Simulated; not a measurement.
**SnBr2F2: molecular dynamics**

System: SnBr2F2.
Method: RKS revPBE-d3bjatm/def2-SVP.

The geometry comes from this level: PBE0-D4/def2-TZVP. Figures and captions count atoms from 1; the log counts them from 0 in places.

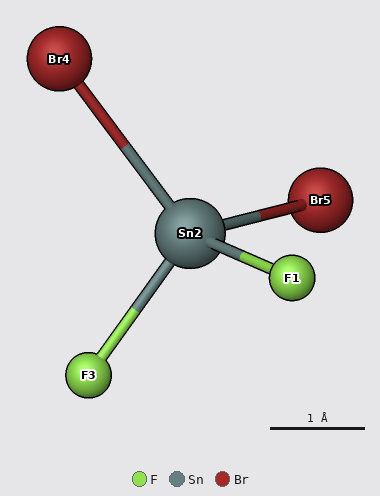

*The input geometry (ball-and-stick view, seen at a tilt; atoms are numbered from 1 in the order of the input). Sticks mark near contacts.*

Bond lengths as drawn: Br–Sn 2.42 Å and F–Sn 1.89 Å.

**Summary**

```tsv
quantity	value
outcome	finished
mean temperature over the second half	599 K
trajectory	30 steps, 30 fs
ensemble	nvt_langevin
temperature in the input	1000 K
time step	1 fs
potential energy (last step)	−151327.6433 eV
mean-field energy (last step)	−151327.3576 eV
dispersion energy (last step)	−0.2857 eV
SCF solution under orbital rotations (last step)	stable
largest force (length of the vector) (last step)	1.967 eV/Å
dipole moment (last step)	1.81 D
hardware	4 threads of Intel Xeon, 15 GiB of memory available, shared host
wall time	24 s (CPU time 84 s)
peak memory	0.43 GiB
```

**Notes**

So short a trajectory is not equilibrated. The logged temperature at the start can lie below the typed one, since it is counted over all degrees of freedom. The temperature stays far from the 1000 K of the thermostat over the second half: the run isn't equilibrated.

**The input**
```yaml
crystal:
  periodic: [false, false, false]
  atoms:
    - {symbol: F, position_ang: [0.032062, -0.404663, 1.876376]}
    - {symbol: Sn, position_ang: [0.043207, -0.047218, 0.019423]}
    - {symbol: F, position_ang: [1.477739, -1.081253, -0.650697]}
    - {symbol: Br, position_ang: [-2.027306, -0.839305, -0.952991]}
    - {symbol: Br, position_ang: [0.524298, 2.298839, -0.333512]}
basis:
  gaussian: {orbitals: def2-SVP}
hamiltonian: {xc: {name: revPBE}, dispersion: d3bjatm}
md: {timestep: 1 fs, n_steps: 30, ensemble: nvt_langevin, temperature: 1000, initial_velocities: maxwell_boltzmann, friction: 0.01, seed: 197}
```

Command:
```bash
dft run in.yaml --threads 4 --pin off --events-out ev --progress --plain --max-ram 10444MiB
```

**The program's output**
```
Functional definition: revPBE
  name "revPBE"
  cite "Zhang & Yang, Phys. Rev. Lett. 80, 890 (1998) doi:10.1103/PhysRevLett.80.890"
  cite "Perdew, Burke & Ernzerhof, Phys. Rev. Lett. 77, 3865 (1996) doi:10.1103/PhysRevLett.77.3865"
  parameter kappa = 1.245
  parameter beta = 0.06672455060314922
  exchange = pbe_x(kappa = kappa, mu = beta*pi^2/3)
  correlation = pbe_c(beta = beta)
1277 factors; their error is unknown
mean field evaluation 1: about -151323.0468 eV, gradient 5.2e1 eV
mean field evaluation 2: about -151279.2856 eV, gradient 1.7e2 eV
mean field evaluation 4: about -151327.2402 eV, gradient 1.1e1 eV
mean field evaluation 8: about -151327.5659 eV, gradient 1.4e-1 eV
mean field evaluation 16: about -151327.4425 eV, gradient 2.8e-4 eV
mean field -151327.44245088 eV, -5561.1809366454 hartree, gradient 6.8e-5 eV, S^2 0.000000; 0 other end points of the search recorded, 0 dependent functions left out
the calculation of the forces begins
reference -151327.44249899 eV, -5561.1809384135 hartree; 55, 55 occupied and 63, 63 virtual orbitals, 1277 factors
md step     0: t =     0.00 fs  T =   800.0 K  F+E_penalty+E_count = -151327.74554704 eV  E_kin = 0.517040 eV  (27 SCF iters)
these checks for a lower state are left out or cut short: starts, cluster_reference, orbital_swaps, neighbouring_geometries, increment
1277 factors; their error is unknown
mean field -151327.44969886 eV, -5561.1812030037 hartree, gradient 5.7e-5 eV, S^2 0.000000; 0 other end points of the search recorded, 0 dependent functions left out
the calculation of the forces begins
reference -151327.44974697 eV, -5561.1812047718 hartree; 55, 55 occupied and 63, 63 virtual orbitals, 1277 factors
md step     1: t =     1.00 fs  T =   770.4 K  F+E_penalty+E_count = -151327.75244489 eV  E_kin = 0.497920 eV  (27 SCF iters)
[... from here on the SCF iterations and repeated set-up lines of each step are left out, up to the last step ...]
md step     2: t =     2.00 fs  T =   613.5 K  F+E_penalty+E_count = -151327.75699314 eV  E_kin = 0.396481 eV  (26 SCF iters)
md step     3: t =     3.00 fs  T =   585.7 K  F+E_penalty+E_count = -151327.76025518 eV  E_kin = 0.378515 eV  (27 SCF iters)
md step     4: t =     4.00 fs  T =   638.6 K  F+E_penalty+E_count = -151327.76104740 eV  E_kin = 0.412727 eV  (27 SCF iters)
md step     5: t =     5.00 fs  T =   619.4 K  F+E_penalty+E_count = -151327.76037507 eV  E_kin = 0.400347 eV  (27 SCF iters)
md step     6: t =     6.00 fs  T =   475.5 K  F+E_penalty+E_count = -151327.76372632 eV  E_kin = 0.307346 eV  (27 SCF iters)
md step     7: t =     7.00 fs  T =   480.3 K  F+E_penalty+E_count = -151327.76876053 eV  E_kin = 0.310405 eV  (28 SCF iters)
md step     8: t =     8.00 fs  T =   465.5 K  F+E_penalty+E_count = -151327.77492792 eV  E_kin = 0.300878 eV  (28 SCF iters)
md step     9: t =     9.00 fs  T =   524.2 K  F+E_penalty+E_count = -151327.78266645 eV  E_kin = 0.338816 eV  (28 SCF iters)
md step    10: t =    10.00 fs  T =   509.2 K  F+E_penalty+E_count = -151327.79098533 eV  E_kin = 0.329077 eV  (28 SCF iters)
md step    11: t =    11.00 fs  T =   638.3 K  F+E_penalty+E_count = -151327.80109692 eV  E_kin = 0.412544 eV  (27 SCF iters)
md step    12: t =    12.00 fs  T =   626.7 K  F+E_penalty+E_count = -151327.81061978 eV  E_kin = 0.405012 eV  (27 SCF iters)
md step    13: t =    13.00 fs  T =   706.2 K  F+E_penalty+E_count = -151327.81642399 eV  E_kin = 0.456404 eV  (27 SCF iters)
md step    14: t =    14.00 fs  T =   692.7 K  F+E_penalty+E_count = -151327.81790701 eV  E_kin = 0.447696 eV  (28 SCF iters)
md step    15: t =    15.00 fs  T =   753.4 K  F+E_penalty+E_count = -151327.81458047 eV  E_kin = 0.486909 eV  (28 SCF iters)
md step    16: t =    16.00 fs  T =   727.1 K  F+E_penalty+E_count = -151327.80779767 eV  E_kin = 0.469947 eV  (28 SCF iters)
md step    17: t =    17.00 fs  T =   760.1 K  F+E_penalty+E_count = -151327.79887826 eV  E_kin = 0.491252 eV  (28 SCF iters)
md step    18: t =    18.00 fs  T =   742.3 K  F+E_penalty+E_count = -151327.78671924 eV  E_kin = 0.479746 eV  (28 SCF iters)
md step    19: t =    19.00 fs  T =   702.7 K  F+E_penalty+E_count = -151327.77157833 eV  E_kin = 0.454168 eV  (29 SCF iters)
md step    20: t =    20.00 fs  T =   694.9 K  F+E_penalty+E_count = -151327.75510435 eV  E_kin = 0.449108 eV  (28 SCF iters)
md step    21: t =    21.00 fs  T =   714.3 K  F+E_penalty+E_count = -151327.73769341 eV  E_kin = 0.461665 eV  (29 SCF iters)
md step    22: t =    22.00 fs  T =   612.1 K  F+E_penalty+E_count = -151327.72073433 eV  E_kin = 0.395592 eV  (28 SCF iters)
md step    23: t =    23.00 fs  T =   586.6 K  F+E_penalty+E_count = -151327.70560568 eV  E_kin = 0.379106 eV  (29 SCF iters)
md step    24: t =    24.00 fs  T =   546.0 K  F+E_penalty+E_count = -151327.69130674 eV  E_kin = 0.352855 eV  (27 SCF iters)
md step    25: t =    25.00 fs  T =   468.5 K  F+E_penalty+E_count = -151327.67763051 eV  E_kin = 0.302766 eV  (29 SCF iters)
md step    26: t =    26.00 fs  T =   479.0 K  F+E_penalty+E_count = -151327.66512976 eV  E_kin = 0.309586 eV  (29 SCF iters)
md step    27: t =    27.00 fs  T =   422.4 K  F+E_penalty+E_count = -151327.65671314 eV  E_kin = 0.273014 eV  (28 SCF iters)
md step    28: t =    28.00 fs  T =   423.6 K  F+E_penalty+E_count = -151327.65092472 eV  E_kin = 0.273766 eV  (29 SCF iters)
md step    29: t =    29.00 fs  T =   473.2 K  F+E_penalty+E_count = -151327.64531210 eV  E_kin = 0.305852 eV  (28 SCF iters)
these checks for a lower state are left out or cut short: starts, cluster_reference, orbital_swaps, neighbouring_geometries, increment
1277 factors; their error is unknown
mean field -151327.35752592 eV, -5561.1778157104 hartree, gradient 4.7e-5 eV, S^2 0.000000; 0 other end points of the search recorded, 0 dependent functions left out
the calculation of the forces begins
reference -151327.35757344 eV, -5561.1778174569 hartree; 55, 55 occupied and 63, 63 virtual orbitals, 1277 factors
1277 factors; their error is unknown
mean field evaluation 192: about -151225.9721 eV, gradient 2.2e2 eV
mean field -151327.35752592 eV, -5561.1778157104 hartree, gradient 4.7e-5 eV, S^2 0.000000; 1 other end points of the search recorded, 0 dependent functions left out
the calculation of the forces begins
reference -151327.35757344 eV, -5561.1778174569 hartree; 55, 55 occupied and 63, 63 virtual orbitals, 1277 factors
md step    30: t =    30.00 fs  T =   478.2 K  F+E_penalty+E_count = -151327.64323224 eV  E_kin = 0.309076 eV  (29 SCF iters)
```

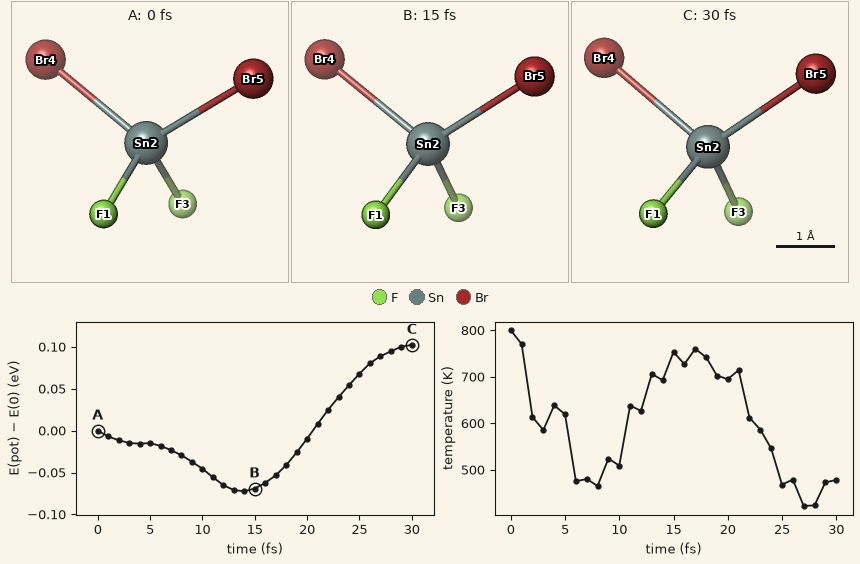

*Frames of the molecular dynamics (ball-and-stick, seen at a tilt) above the curves, on which the letters mark them.*

The trajectory kept here has 31 frames over 30 fs. The temperature starts at 800 K, ranges from 422 to 800 K and averages 599 K over the second half. The potential energy ends 0.102 eV above its first value. After an unweighted best fit of the last frame on the first, the root-mean-square displacement is 0.16 Å.

```
Total energy: -151327.64327977 eV, -5561.1883169709 hartree
Atom 0 at    -0.094072    -0.457295     2.017427 Å, force     0.378909     0.254008    -1.119845 eV/Å
Atom 1 at     0.125045    -0.074303     0.057854 Å, force     0.527884    -1.018325     0.182440 eV/Å
Atom 2 at     1.539559    -1.348877    -0.729370 Å, force    -1.199312     1.320420     0.828597 eV/Å
Atom 3 at    -2.080545    -0.796321    -0.898614 Å, force     0.239989     0.095902     0.009083 eV/Å
Atom 4 at     0.523966     2.405451    -0.320926 Å, force     0.052530    -0.652005     0.099725 eV/Å
Dipole moment:    -0.105923     0.316559    -0.173465 e Å
```

**Trajectory as extended XYZ (Å, eV, eV/Å), 18 of the 31 frames kept, from step=0 to step=30**
```
5
Properties=species:S:1:pos:R:3:forces:R:3 step=0 time_fs=0.0 energy=-151327.74555 temperature=800.0
F     0.0321   -0.4047    1.8764   -0.0106  -0.2950   1.5378
Sn    0.0432   -0.0472    0.0194   -0.5777   0.5648  -0.4817
F     1.4777   -1.0813   -0.6507    1.1875  -0.8557  -0.5564
Br   -2.0273   -0.8393   -0.9530   -0.7467  -0.2570  -0.3584
Br    0.5243    2.2988   -0.3335    0.1475   0.8429  -0.1413
5
Properties=species:S:1:pos:R:3:forces:R:3 step=2 time_fs=2.0 energy=-151327.75699 temperature=613.5
F     0.0181   -0.4135    1.8887    0.0077  -0.1770   0.9840
Sn    0.0518   -0.0486    0.0134   -0.9533   0.7062   0.1711
F     1.4709   -1.0898   -0.6432    1.4777  -1.0568  -0.6849
Br   -2.0320   -0.8393   -0.9454   -0.6767  -0.2275  -0.3401
Br    0.5201    2.3059   -0.3349    0.1446   0.7551  -0.1300
5
Properties=species:S:1:pos:R:3:forces:R:3 step=4 time_fs=4.0 energy=-151327.76105 temperature=638.6
F     0.0060   -0.4244    1.9016    0.0342  -0.0631   0.4606
Sn    0.0594   -0.0493    0.0080   -1.2520   0.7821   0.7471
F     1.4662   -1.0993   -0.6378    1.6756  -1.1962  -0.7711
Br   -2.0367   -0.8392   -0.9403   -0.5996  -0.1948  -0.3179
Br    0.5171    2.3130   -0.3346    0.1418   0.6720  -0.1188
5
Properties=species:S:1:pos:R:3:forces:R:3 step=5 time_fs=5.0 energy=-151327.76038 temperature=619.4
F     0.0004   -0.4314    1.9078    0.0502  -0.0063   0.2177
Sn    0.0630   -0.0492    0.0053   -1.3667   0.7974   1.0036
F     1.4636   -1.1058   -0.6354    1.7415  -1.2425  -0.7993
Br   -2.0385   -0.8389   -0.9379   -0.5661  -0.1790  -0.3093
Br    0.5159    2.3170   -0.3343    0.1412   0.6304  -0.1128
5
Properties=species:S:1:pos:R:3:forces:R:3 step=7 time_fs=7.0 energy=-151327.76876 temperature=480.3
F    -0.0102   -0.4425    1.9194    0.0835   0.0898  -0.1779
Sn    0.0691   -0.0480    0.0017   -1.3939   0.6722   1.3318
F     1.4617   -1.1232   -0.6339    1.6643  -1.1804  -0.7607
Br   -2.0421   -0.8381   -0.9341   -0.4976  -0.1470  -0.2894
Br    0.5146    2.3237   -0.3337    0.1436   0.5655  -0.1038
5
Properties=species:S:1:pos:R:3:forces:R:3 step=9 time_fs=9.0 energy=-151327.78267 temperature=524.2
F    -0.0232   -0.4515    1.9319    0.1221   0.1652  -0.4865
Sn    0.0741   -0.0476    0.0015   -1.2727   0.4758   1.5028
F     1.4613   -1.1429   -0.6376    1.4455  -1.0079  -0.6549
Br   -2.0450   -0.8363   -0.9312   -0.4372  -0.1182  -0.2706
Br    0.5165    2.3299   -0.3322    0.1424   0.4851  -0.0908
5
Properties=species:S:1:pos:R:3:forces:R:3 step=11 time_fs=11.0 energy=-151327.80110 temperature=638.3
F    -0.0366   -0.4586    1.9448    0.1605   0.2190  -0.7068
Sn    0.0781   -0.0483    0.0050   -1.0228   0.2055   1.5180
F     1.4629   -1.1667   -0.6440    1.1011  -0.7293  -0.4868
Br   -2.0475   -0.8346   -0.9286   -0.3780  -0.0907  -0.2490
Br    0.5187    2.3351   -0.3300    0.1393   0.3955  -0.0754
5
Properties=species:S:1:pos:R:3:forces:R:3 step=12 time_fs=12.0 energy=-151327.81062 temperature=626.7
F    -0.0436   -0.4618    1.9507    0.1801   0.2420  -0.7951
Sn    0.0799   -0.0487    0.0072   -0.8327   0.0278   1.4764
F     1.4661   -1.1804   -0.6481    0.8702  -0.5382  -0.3730
Br   -2.0482   -0.8339   -0.9268   -0.3548  -0.0798  -0.2412
Br    0.5198    2.3379   -0.3296    0.1373   0.3481  -0.0670
5
Properties=species:S:1:pos:R:3:forces:R:3 step=14 time_fs=14.0 energy=-151327.81791 temperature=692.7
F    -0.0553   -0.4643    1.9654    0.2185   0.2831  -0.9823
Sn    0.0840   -0.0500    0.0124   -0.4940  -0.3021   1.4007
F     1.4727   -1.2086   -0.6566    0.4376  -0.1700  -0.1528
Br   -2.0501   -0.8332   -0.9238   -0.2931  -0.0540  -0.2159
Br    0.5215    2.3438   -0.3296    0.1311   0.2431  -0.0497
5
Properties=species:S:1:pos:R:3:forces:R:3 step=16 time_fs=16.0 energy=-151327.80780 temperature=727.1
F    -0.0655   -0.4630    1.9817    0.2597   0.3174  -1.1783
Sn    0.0894   -0.0514    0.0174   -0.2087  -0.5873   1.3416
F     1.4821   -1.2340   -0.6682    0.0493   0.1706   0.0547
Br   -2.0519   -0.8319   -0.9208   -0.2233  -0.0284  -0.1861
Br    0.5216    2.3516   -0.3290    0.1229   0.1276  -0.0319
5
Properties=species:S:1:pos:R:3:forces:R:3 step=18 time_fs=18.0 energy=-151327.78672 temperature=742.3
F    -0.0743   -0.4628    1.9954    0.2946   0.3375  -1.3058
Sn    0.0944   -0.0530    0.0236    0.0413  -0.8262   1.2114
F     1.4938   -1.2569   -0.6811   -0.3080   0.4897   0.2534
Br   -2.0547   -0.8307   -0.9192   -0.1385   0.0013  -0.1485
Br    0.5211    2.3611   -0.3271    0.1106  -0.0023  -0.0106
5
Properties=species:S:1:pos:R:3:forces:R:3 step=19 time_fs=19.0 energy=-151327.77158 temperature=702.7
F    -0.0779   -0.4611    2.0017    0.3100   0.3424  -1.3608
Sn    0.0971   -0.0542    0.0263    0.1496  -0.9232   1.1480
F     1.5008   -1.2679   -0.6870   -0.4684   0.6324   0.3437
Br   -2.0566   -0.8294   -0.9184   -0.0954   0.0146  -0.1299
Br    0.5214    2.3656   -0.3263    0.1041  -0.0663  -0.0010
5
Properties=species:S:1:pos:R:3:forces:R:3 step=21 time_fs=21.0 energy=-151327.73769 temperature=714.3
F    -0.0850   -0.4569    2.0134    0.3389   0.3430  -1.4409
Sn    0.1024   -0.0574    0.0323    0.3041  -1.0583   1.0264
F     1.5128   -1.2880   -0.6975   -0.7226   0.8603   0.4933
Br   -2.0614   -0.8245   -0.9157   -0.0147   0.0364  -0.0953
Br    0.5212    2.3732   -0.3242    0.0943  -0.1815   0.0165
5
Properties=species:S:1:pos:R:3:forces:R:3 step=23 time_fs=23.0 energy=-151327.70561 temperature=586.6
F    -0.0907   -0.4549    2.0210    0.3641   0.3373  -1.4653
Sn    0.1083   -0.0606    0.0383    0.3827  -1.1368   0.8883
F     1.5215   -1.3055   -0.7077   -0.8978   1.0248   0.6066
Br   -2.0668   -0.8184   -0.9114    0.0629   0.0567  -0.0632
Br    0.5201    2.3801   -0.3233    0.0882  -0.2820   0.0336
5
Properties=species:S:1:pos:R:3:forces:R:3 step=25 time_fs=25.0 energy=-151327.67763 temperature=468.5
F    -0.0937   -0.4546    2.0248    0.3784   0.3253  -1.4375
Sn    0.1136   -0.0638    0.0443    0.4402  -1.1645   0.7170
F     1.5305   -1.3196   -0.7156   -1.0370   1.1534   0.6979
Br   -2.0722   -0.8124   -0.9086    0.1399   0.0761  -0.0306
Br    0.5198    2.3878   -0.3232    0.0785  -0.3903   0.0532
5
Properties=species:S:1:pos:R:3:forces:R:3 step=26 time_fs=26.0 energy=-151327.66513 temperature=479.0
F    -0.0949   -0.4548    2.0256    0.3826   0.3174  -1.4067
Sn    0.1158   -0.0654    0.0474    0.4687  -1.1703   0.6253
F     1.5336   -1.3270   -0.7186   -1.0941   1.2093   0.7371
Br   -2.0744   -0.8089   -0.9074    0.1683   0.0826  -0.0183
Br    0.5198    2.3912   -0.3233    0.0746  -0.4389   0.0626
5
Properties=species:S:1:pos:R:3:forces:R:3 step=28 time_fs=28.0 energy=-151327.65092 temperature=423.6
F    -0.0954   -0.4576    2.0232    0.3839   0.2939  -1.2895
Sn    0.1204   -0.0694    0.0532    0.5041  -1.1244   0.4193
F     1.5375   -1.3393   -0.7230   -1.1623   1.2804   0.7898
Br   -2.0774   -0.8024   -0.9040    0.2096   0.0915  -0.0015
Br    0.5215    2.3979   -0.3225    0.0646  -0.5414   0.0819
5
Properties=species:S:1:pos:R:3:forces:R:3 step=30 time_fs=30.0 energy=-151327.64323 temperature=478.2
F    -0.0941   -0.4573    2.0174    0.3789   0.2540  -1.1198
Sn    0.1250   -0.0743    0.0579    0.5279  -1.0183   0.1824
F     1.5396   -1.3489   -0.7294   -1.1993   1.3204   0.8286
Br   -2.0805   -0.7963   -0.8986    0.2400   0.0959   0.0091
Br    0.5240    2.4055   -0.3209    0.0525  -0.6520   0.0997
```
